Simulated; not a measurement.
# GaN: does the functional matter for S of electrons?

GaN in the hexagonal space group P6₃mc, a = 3.180 Å and c = 5.166 Å. The same cell, computed in Quantum ESPRESSO with LDA and PBE; rigid bands, constant relaxation time.

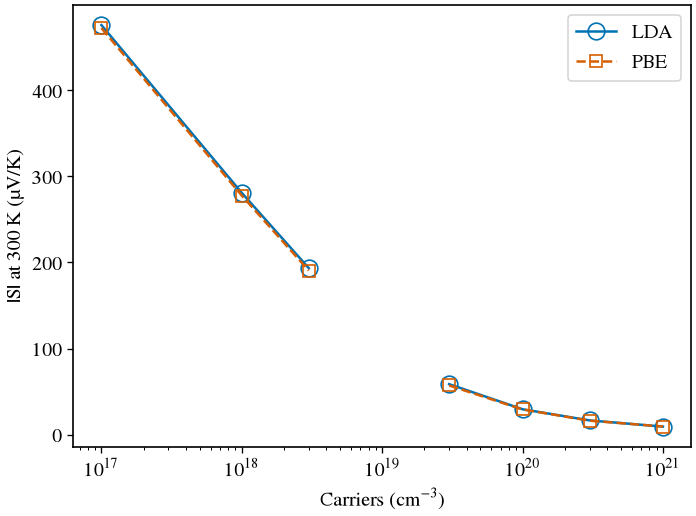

| functional | gap (eV) | |S| at 10²⁰ cm⁻³ (µV/K) |
| --- | --- | --- |
| LDA | 2.01 | 29 |
| PBE | 2.01 | 29 |

At 10²⁰ cm⁻³ the functionals agree on |S| of electrons to within 1 µV/K. Points that the mesh of k-points doesn't resolve are missing.

Measured cost of this study's runs, whether or not they are used above (Quantum ESPRESSO's pw.x, GaN, 4 atoms, cutoff 84 Ry), all on 8 MPI ranks of Arm Neoverse V2, shared host:

| run | level | k-mesh | dense mesh | wall time |
| --- | --- | --- | --- | --- |
| SCF | LDA | 12×12×6 | – | 17 s |
| states at fixed density | LDA | 18×18×10 | 18×18×10 | 22 s |
| bands at fixed density | LDA | – | – | 12 s |
| SCF | PBE | 12×12×6 | – | 18 s |
| states at fixed density | PBE | 18×18×10 | 18×18×10 | 22 s |
| bands at fixed density | PBE | – | – | 12 s |

Each time is that of one step. Some steps read the files of earlier runs, which need not all be listed here.

[This study's Quantum ESPRESSO runs used version 7.5.]
